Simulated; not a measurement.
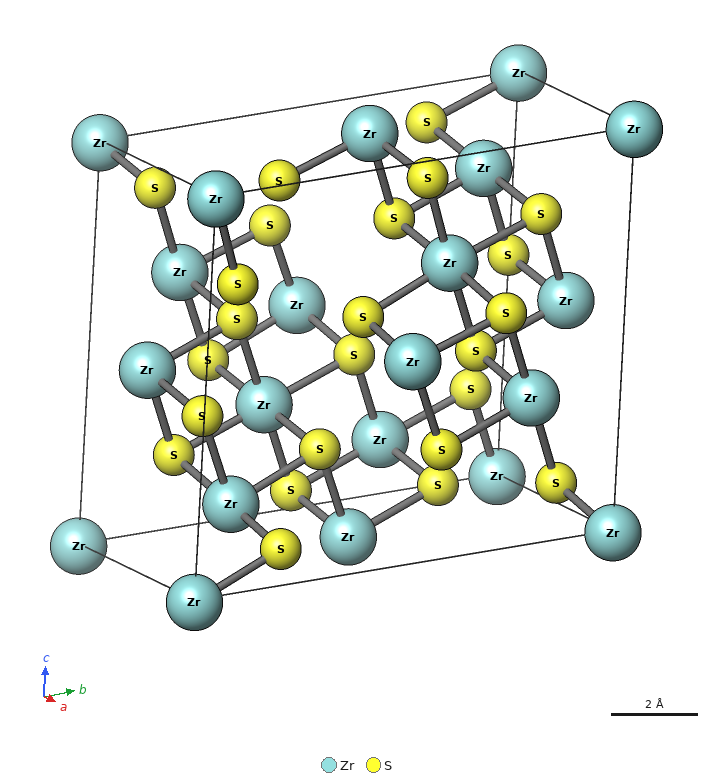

Fig. 1: The structure as given in the input (ball-and-stick view of the cell of the calculation, seen slightly off an axis). An atom can appear more than once, as a periodic image. Near neighbours in the periodic cell (some may lie outside the picture): Zr has 6 S at 2.46 to 2.65 Å; S has 3 Zr at 2.56 to 2.65 Å; S has 2 Zr at 2.46 to 2.51 Å.

**Geometry relaxation, with input and output: Zr₁₁S₂₄ (charge −1) (part 1 of 3)**

The run: geometry relaxation of Zr₁₁S₂₄ (defect cell, 35 atoms in the cell, total charge −1). Method and program: DFT PBE, scalar-relativistic, plane waves, PAW, spin-polarised.

The structure derives from a Materials Project entry. It belongs to a series of runs on one base structure; here: Zr vacancy (site a), charge -1, atoms relaxed at the host's cell, started again with a moment of 3 μB.

The input
```yaml
crystal:
  lattice:
    - [-7.3704169265, 1.0e-10, -6.757906724]
    - [3.6852084633, 6.3829682948, -6.757906724]
    - [3.6852084632, -6.3829682949, -6.757906724]
  atoms:
    - { symbol: Zr, position: [0.4992789371, 1.0003378633, 0.4994172559] }
    - { symbol: Zr, position: [0.6693615861, 0.1699795209, 0.1615497346] }
    - { symbol: Zr, position: [0.1561894926, 0.1643521489, 0.6656200199] }
    - { symbol: Zr, position: [0.6717586805, 0.6658733706, 0.6739421732] }
    - { symbol: Zr, position: [0.3326678833, 0.3337332154, 0.3331958468] }
    - { symbol: Zr, position: [-0.0061927025, 0.0018050582, -0.0075207591] }
    - { symbol: Zr, position: [0.8328506903, 0.8339269118, 0.3331656561] }
    - { symbol: Zr, position: [0.5092744336, 0.5032264526, 0.0006548085] }
    - { symbol: Zr, position: [0.3321068487, 0.8331163719, 0.8325129418] }
    - { symbol: Zr, position: [0.9954465041, 0.4969225225, 0.5040418457] }
    - { symbol: Zr, position: [0.1654405842, 0.6661675452, 0.1659945729] }
    - { symbol: S, position: [0.4017766968, 0.2376274097, 0.5714167248] }
    - { symbol: S, position: [0.0701217119, 0.9047807381, 0.2360286529] }
    - { symbol: S, position: [0.2356216254, 0.070886818, 0.9025937512] }
    - { symbol: S, position: [0.7378829319, 0.0704783796, 0.4067856067] }
    - { symbol: S, position: [0.2381552614, 0.571797715, 0.4032069295] }
    - { symbol: S, position: [0.9024311975, 0.2291979962, 0.0728230499], spin: 0.5 }
    - { symbol: S, position: [0.5678960243, 0.910156654, 0.7389222795] }
    - { symbol: S, position: [0.4007222419, 0.7437103427, 0.0724259395] }
    - { symbol: S, position: [0.071080521, 0.3997152657, 0.7294587654], spin: 0.5 }
    - { symbol: S, position: [0.9078799787, 0.7410574451, 0.5696691532] }
    - { symbol: S, position: [0.571214608, 0.4054727813, 0.2434605064] }
    - { symbol: S, position: [0.7307952052, 0.5849629578, 0.9073316342], spin: 0.5 }
    - { symbol: S, position: [0.7621552128, 0.4385911481, 0.5923252817], spin: 0.5 }
    - { symbol: S, position: [0.4265859712, 0.0955989694, 0.2624829514] }
    - { symbol: S, position: [0.5931444025, 0.2674599463, 0.9366229383], spin: 0.5 }
    - { symbol: S, position: [0.094042167, 0.2616921861, 0.4226533936] }
    - { symbol: S, position: [0.595487336, 0.7623156266, 0.4297565057] }
    - { symbol: S, position: [0.263485409, 0.4292866914, 0.0945880769] }
    - { symbol: S, position: [0.9344637318, 0.0824232006, 0.7588055577], spin: 0.5 }
    - { symbol: S, position: [0.7576790665, 0.9261968982, 0.096403548] }
    - { symbol: S, position: [0.4299451427, 0.595824124, 0.7631899439] }
    - { symbol: S, position: [0.2636633599, 0.9235465862, 0.5929670164] }
    - { symbol: S, position: [0.9267245372, 0.5970047181, 0.2591586067] }
    - { symbol: S, position: [0.096318778, 0.7570471634, 0.9267845552] }
  host:
    lattice:
      - [3.6852084633, 0.0, 0.0]
      - [-1.8426042316, 3.1914841474, 0.0]
      - [0.0, 0.0, 6.757906724]
    atoms:
      - { symbol: Zr, position: [0.0, 0.0, 0.0] }
      - { symbol: S, position: [0.6666666667, 0.3333333333, 0.785683562] }
      - { symbol: S, position: [0.3333333333, 0.6666666667, 0.214316438] }
total_charge: -1
basis:
  ecutwfc: 420
  xc_grid: 2
kpoints:
  mp_grid: { grid: [2, 2, 2], shift: [0.5, 0.5, 0.5] }
hamiltonian:
  xc: pbe
scf:
  occupations: { method: gaussian, width: 0.01 }
output:
  forces: true
  stress: false
  eigenvalues: true
  populations: true
  charged_corrections:
    defect_position: [0.83333333, 0.33333333, 0.83333333]
    epsilon: [[53.0181, 0.0, 0.0], [0.0, 53.0181, 0.0], [0.0, 0.0, 3.7274]]
  write_density: true
  write_potential: true
  elf: true
  volumetric_format: npy
magnetization:
  spin_polarized: true
relax:
  adjacent_minimum: "off"
  f_tol: 0.025
  max_steps: 45
```

Launch command:
```bash
dft run input.yaml --threads 4 --pin off --max-ram 10240MiB --backend cpu --events-out ev --progress --plain --runs-dir out
```

Output
```
Engine: dft, x86_64-unknown-linux-gnu
Pseudopotentials: kind: paw
Pseudopotential: Zr, paw, valence charge 12, recommended cutoff 420 eV (normal), Zr.paw
Pseudopotential: S, paw, valence charge 6, recommended cutoff 420 eV (normal), S.paw
Functional definition: PBE
  parameter kappa = 0.804
  parameter beta = 0.06672455060314922
  exchange = pbe_x(kappa = kappa, mu = beta*pi^2/3)
  correlation = pbe_c(beta = beta)
Crystal: 35 atoms, lattice volume = 953.780 Å³
Basis set: ecut = 420 eV, 18641 PW (Γ), exchange–correlation on 144×144×144 points (8 copies of the dense FFT grid, shifted against one another)
Bands: 175, of which v1, the nominal top of the filled ones, is band 139 counted from 1 (138 counted from 0)
Symmetry: 1 space group operations
Space group: P1 (ITA 1), of the structure as read, at distance tolerance 9.8e-5 Å
Magnetic group: BNS 1.1 (UNI 1), of the structure as read, at distance tolerance 9.8e-5 Å
k-points: 4 of 8 (time reversal used)
Non-local potential: Zr, projectors of the file, l = 0: 3, l = 1: 2, l = 2: 2, l = 3: 2
Non-local potential: S, projectors of the file, l = 0: 2, l = 1: 2, l = 2: 2
PAW form: soft (Blöchl's): semilocal exchange-correlation on the pseudo side does not see the compensation charge
PAW one-centre angular grid: Zr, 590 points (default); XC on 64 Gauss nodes
PAW one-centre angular grid: S, 110 points (default); XC on 64 Gauss nodes
Initial density: superposition of atomic densities (chi_scale 0.1, normalization cell, long waves kept (reshape's long-wave potential 0.21 eV rms))
Starting moments: Σ|m| = 3 μB on 6 of 35 sites
Initial wavefunctions: pseudopotential atomic-orbital guess
Functional: x = pbe(κ = 0.804, μ = 0.2195149727645171), c = pbe(β = 0.06672455060314922)
SCF iter   1: F=—  HF=-67726.499141 eV  |F-HF|=—  |Δ(HF+E_count)|=         —  Δρ=2.24e-2 (↑2.18e-2 ↓2.24e-2)  dr2=6.85e1  dr2_m=7.68e-2  M=1.820 μB ∫|m|=2.349 μB  β_m=0.30  ethr=3.10e-3  ⟨swp⟩=6.0  Hψ=5470  notcnv=0  defer=48
Mixer restart at iter 1: flushing history
preconditioner: auto → Kerker (q_TF=auto, 2.220 Å⁻¹)  [metal: Δε(μ)=0.007 eV  Ē_g=6.770 eV  σ=0.010 eV  W_gap=0.38  n_scr=190 (ndim 8)  ℏωp=16.5 eV  f_vac=0.096  D(μ)=46.02/eV (n_scr^D=414)]
spin=Collinear: Kerker preconditioning applied to the charge; magnetization (m = ρ↑ − ρ↓) channel mixes plain (no charge-response kernel on spin).
SCF iter   2: F=—  HF=-67720.137780 eV  |F-HF|=—  |Δ(HF+E_count)|=    6.36e0  Δρ=1.59e-2 (↑1.49e-2 ↓1.59e-2)  dr2=3.64e1  dr2_m=5.46e-2  M=2.283 μB ∫|m|=2.565 μB  β_m=0.62  ethr=3.10e-3  ⟨swp⟩=3.0  Hψ=2262  notcnv=0  defer=228
SCF iter   3: F=—  HF=-67714.034140 eV  |F-HF|=—  |Δ(HF+E_count)|=    6.10e0  Δρ=4.63e-3 (↑4.29e-3 ↓4.63e-3)  dr2=3.22e0  dr2_m=7.16e-3  M=2.578 μB ∫|m|=2.855 μB  β_m=0.71  ethr=3.10e-3  ⟨swp⟩=2.9  Hψ=2147  notcnv=0  defer=228
SCF iter   4: F=—  HF=-67714.235527 eV  |F-HF|=—  |Δ(HF+E_count)|=   2.01e-1  Δρ=3.45e-3 (↑2.15e-3 ↓3.45e-3)  dr2=9.33e-1  dr2_m=1.08e-2  M=2.000 μB ∫|m|=2.475 μB  β_m=0.86  ethr=1.16e-3  ⟨swp⟩=2.6  Hψ=1931  notcnv=0  defer=223
SCF iter   5: F=—  HF=-67714.151784 eV  |F-HF|=—  |Δ(HF+E_count)|=   8.37e-2  Δρ=1.21e-3 (↑1.21e-3 ↓1.05e-3)  dr2=1.94e-1  dr2_m=1.16e-3  M=2.000 μB ∫|m|=2.334 μB  β_m=0.93  ethr=3.37e-4  ⟨swp⟩=2.0  Hψ=2076  notcnv=0  defer=231
SCF iter   6: F=—  HF=-67714.234091 eV  |F-HF|=—  |Δ(HF+E_count)|=         —  Δρ=7.94e-4 (↑5.56e-4 ↓7.94e-4)  dr2=5.34e-2  dr2_m=4.18e-4  M=2.000 μB ∫|m|=2.327 μB  β_m=0.93  ethr=7.01e-5  ⟨swp⟩=2.0  Hψ=2047  notcnv=0  defer=233
preconditioner: auto → Resta (q_TF=auto, 2.220 Å⁻¹)  ε∞=6.3  [insulator: Δε(μ)=0.104 eV  Ē_g=7.194 eV  σ=0.010 eV  W_gap=1.00  n_scr=190 (ndim 8)  ℏωp=16.5 eV  f_vac=0.130  D(μ)=0.00/eV (n_scr^D=0)  ε∞_Penn≈6.3]
spin=Collinear: Resta preconditioning applied to the charge; magnetization (m = ρ↑ − ρ↓) channel mixes plain (no charge-response kernel on spin).
SCF iter   7: F=—  HF=-67714.251943 eV  |F-HF|=—  |Δ(HF+E_count)|=   1.79e-2  Δρ=3.20e-4 (↑2.83e-4 ↓3.20e-4)  dr2=9.28e-3  dr2_m=4.87e-5  M=2.000 μB ∫|m|=2.326 μB  β_m=0.96  ethr=1.93e-5  ⟨swp⟩=2.0  Hψ=2010  notcnv=0  defer=233
SCF iter   8: F=—  HF=-67714.259610 eV  |F-HF|=—  |Δ(HF+E_count)|=   7.67e-3  Δρ=1.17e-4 (↑1.16e-4 ↓1.17e-4)  dr2=1.30e-3  dr2_m=8.51e-6  M=2.000 μB ∫|m|=2.322 μB  β_m=0.91  ethr=3.35e-6  ⟨swp⟩=2.0  Hψ=2056  notcnv=0  defer=233
SCF iter   9: F=—  HF=-67714.259923 eV  |F-HF|=—  |Δ(HF+E_count)|=   3.13e-4  Δρ=5.06e-5 (↑4.53e-5 ↓5.06e-5)  dr2=2.27e-4  dr2_m=8.10e-7  M=2.000 μB ∫|m|=2.322 μB  β_m=0.93  ethr=4.70e-7  ⟨swp⟩=2.0  Hψ=2132  notcnv=0  defer=233
SCF iter  10: F=—  HF=-67714.260025 eV  |F-HF|=—  |Δ(HF+E_count)|=   1.02e-4  Δρ=1.85e-5 (↑1.55e-5 ↓1.85e-5)  dr2=2.50e-5  dr2_m=4.02e-7  M=2.000 μB ∫|m|=2.323 μB  β_m=0.97  ethr=8.20e-8  ⟨swp⟩=2.0  Hψ=2021  notcnv=0  defer=233
SCF iter  11: F=—  HF=-67714.260043 eV  |F-HF|=—  |Δ(HF+E_count)|=   1.79e-5  Δρ=1.76e-5 (↑9.14e-6 ↓1.76e-5)  dr2=1.73e-5  dr2_m=2.93e-7  M=2.000 μB ∫|m|=2.323 μB  β_m=0.89  ethr=9.01e-9  ⟨swp⟩=2.0  Hψ=2068  notcnv=0  defer=233
SCF iter  12: F=—  HF=-67714.260043 eV  |F-HF|=—  |Δ(HF+E_count)|=   3.01e-7  Δρ=8.48e-6 (↑3.41e-6 ↓8.48e-6)  dr2=3.39e-6  dr2_m=8.91e-8  M=2.000 μB ∫|m|=2.324 μB  β_m=0.94  ethr=5.64e-9  ⟨swp⟩=17.8  Hψ=12283  notcnv=0
SCF iter  13: F=-67714.260043 eV  HF=-67714.260043 eV  |F-HF|=1.31e-8  |Δ(HF+E_count)|=   2.55e-7  Δρ=2.10e-6 (↑1.84e-6 ↓2.10e-6)  dr2=3.07e-7  dr2_m=1.19e-9  M=2.000 μB ∫|m|=2.324 μB  ethr=1.23e-9  ⟨swp⟩=9.8  Hψ=9206  notcnv=0
SCF 1 converged in 13 iterations: F = -67714.260043 eV  dr2 = 3.07e-7
  greatest PAW one-centre occupation: 0.995 electrons in one spin orbital (limit 2), on the Zr atom at site 9 (counted from 0), in its partial waves of l = 0
relax step   1: F+E_penalty+E_count = -67714.26004318 eV  Δ(F+E_penalty+E_count) = +0.000e0 eV  max|allowed force component| = 1.575e-2 eV/Å  Δτ_max = 0.0000 Å  (13 SCF iters, dr2 threshold 1.56e-5 eV, accepted)
Initial density: handed on by an earlier stage of this run
Starting moments: Σ|m| = 3 μB on 6 of 35 sites; this step starts from the density that it was given
Initial wavefunctions: those handed on with the density
iter 1 solved again at ethr=1.06e-10 eV; its pass at ethr=3.10e-3 eV (dr2=2.94e-7 eV) is discarded
SCF iter   1: F=—  HF=-67714.260043 eV  |F-HF|=—  |Δ(HF+E_count)|=         —  Δρ=2.05e-6 (↑1.72e-6 ↓2.05e-6)  dr2=2.97e-7  dr2_m=4.12e-9  M=2.000 μB ∫|m|=2.324 μB  β_m=0.65  ethr=1.06e-10  ⟨swp⟩=1.0  Hψ=3296  notcnv=0
preconditioner: auto → Resta (q_TF=auto, 2.220 Å⁻¹)  ε∞=6.3  [insulator: Δε(μ)=0.108 eV  Ē_g=7.181 eV  σ=0.010 eV  W_gap=1.00  n_scr=190 (ndim 8)  ℏωp=16.5 eV  f_vac=0.141  D(μ)=0.00/eV (n_scr^D=0)  ε∞_Penn≈6.3]
spin=Collinear: Resta preconditioning applied to the charge; magnetization (m = ρ↑ − ρ↓) channel mixes plain (no charge-response kernel on spin).
SCF iter   2: F=—  HF=-67714.260043 eV  |F-HF|=—  |Δ(HF+E_count)|=   1.00e-7  Δρ=9.08e-7 (↑9.08e-7 ↓8.97e-7)  dr2=6.89e-8  dr2_m=1.96e-10  M=2.000 μB ∫|m|=2.324 μB  β_m=0.54  ethr=1.06e-10  ⟨swp⟩=2.0  Hψ=1941  notcnv=0
iter 3 did not close the SCF: its close was put off for a magnetic moment that had not settled (scf_convergence_deferred on its scf_iter line)
SCF iter   3: F=-67714.260043 eV  HF=-67714.260043 eV  |F-HF|=9.65e-9  |Δ(HF+E_count)|=   6.83e-8  Δρ=1.08e-6 (↑6.60e-7 ↓1.08e-6)  dr2=6.76e-8  dr2_m=7.97e-10  M=2.000 μB ∫|m|=2.324 μB  β_m=0.77  ethr=2.49e-11  ⟨swp⟩=6.6  Hψ=7903  notcnv=0
SCF iter   4: F=-67714.260043 eV  HF=-67714.260043 eV  |F-HF|=5.09e-9  |Δ(HF+E_count)|=   4.42e-8  Δρ=4.09e-7 (↑2.94e-7 ↓4.09e-7)  dr2=9.91e-9  dr2_m=7.55e-11  M=2.000 μB ∫|m|=2.324 μB  ethr=2.44e-11  ⟨swp⟩=5.5  Hψ=7748  notcnv=0
SCF 2 converged in 4 iterations: F = -67714.260043 eV  dr2 = 9.91e-9
relax step   2: F+E_penalty+E_count = -67714.26004334 eV  Δ(F+E_penalty+E_count) = -1.590e-7 eV  max|allowed force component| = 1.591e-2 eV/Å  Δτ_max = 0.0000 Å  (4 SCF iters, accepted)
```

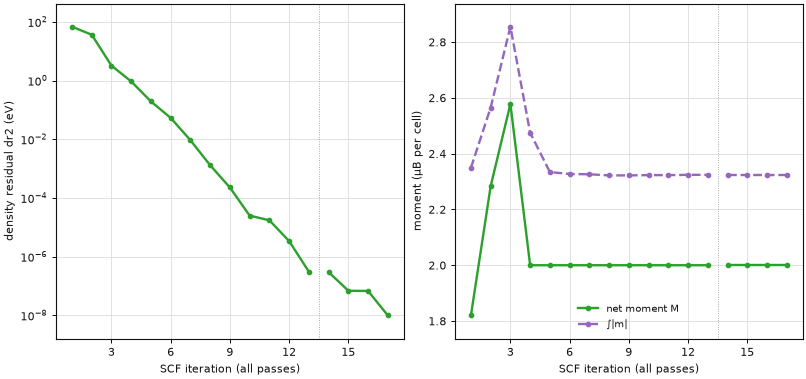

Fig. 2: Convergence of the self-consistent field: density residual dr2 and magnetic moment against the SCF iteration. The dotted lines part the SCF passes of the relaxation: geometry steps, rejected trials and re-solves on a re-selected basis. The passes take 13 and 4 iterations. The net moment goes from 1.8 to 2.0 μB per cell, with excursions between 1.8 and 2.6 on the way.

```
SCF converged after 4 iterations
Magnetization: 2.0000 μB (139.5000 up, 137.5000 down)
Absolute magnetization: 2.3197 μB (∫|ρ↑−ρ↓|, with the PAW one-centre terms)
Spin contamination: 0.0181 ħ² per cell (⟨S²⟩ above its minimum at these occupations)
Per-site moments (μB) at R_I (Å): [(-0.000799239443443822, 1.0592345844531301), (-0.01982254658805725, 1.0205106856400232), (-0.010124691698951594, 1.0171569229908792), (-0.008596310211989828, 1.0174603802039035), (-0.0009089763281330268, 1.058889240777058), (-0.00895836573696369, 1.0188695308676259), (-0.0012500991582646782, 1.058864296556776), (-0.00973031824901404, 1.016149219496902), (-0.003010667296649491, 1.057038878279571), (-0.01980017395864624, 1.0198318954454386), (-0.0007850225177592776, 1.0588610620164958), (0.029235845744465222, 1.0590657778944395), (0.027908887003909144, 1.058864296556776), (0.006973132601686076, 1.0591155665781002), (0.02660266377044415, 1.0591920504365047), (0.025937867205432903, 1.058889240777058), (0.21881682495271104, 1.0205106856400232), (0.024181946314795075, 1.0596994075276391), (0.023059942276225983, 1.0600421210893727), (0.2293890626958248, 1.0226006358313733), (0.007006068894281913, 1.0600661181948674), (0.007477638951611628, 1.0607447914736543), (0.11913530402744804, 1.016149219496902), (0.21823618543437923, 1.0198318954454386), (0.02577106187240016, 1.0593211604766355), (0.22868793587652655, 1.0219519260268017), (0.007509137345167026, 1.061380549011309), (0.028206457665425108, 1.0592345844531301), (0.029357229345045616, 1.0588610620164958), (0.12760189545745187, 1.0171569229908792), (0.0070599273328050185, 1.0609315207658758), (0.006793995504475751, 1.057038878279571), (0.023413775730180348, 1.0597191461435196), (0.026460449245358394, 1.0592266298036532), (0.024596595296081238, 1.0597414203045705)]
Free energy (F): -67714.260043 eV
Harris-Foulkes:  -67714.260043 eV  (|F-HF|=5.09e-9)
Internal energy: -67714.260043 eV  (E = F + TS)
E sigma→0 (E₀):  -67714.260043 eV
Fermi energy:    4.465949 eV
```

Time and hardware: the PBE relaxation behind this (35 atoms in its input) took 49 s (wall time) on 4 threads of AMD EPYC 9R45 (Zen 5), with a peak memory of 3.6 GiB. The machine was shared, and the program was a development build.
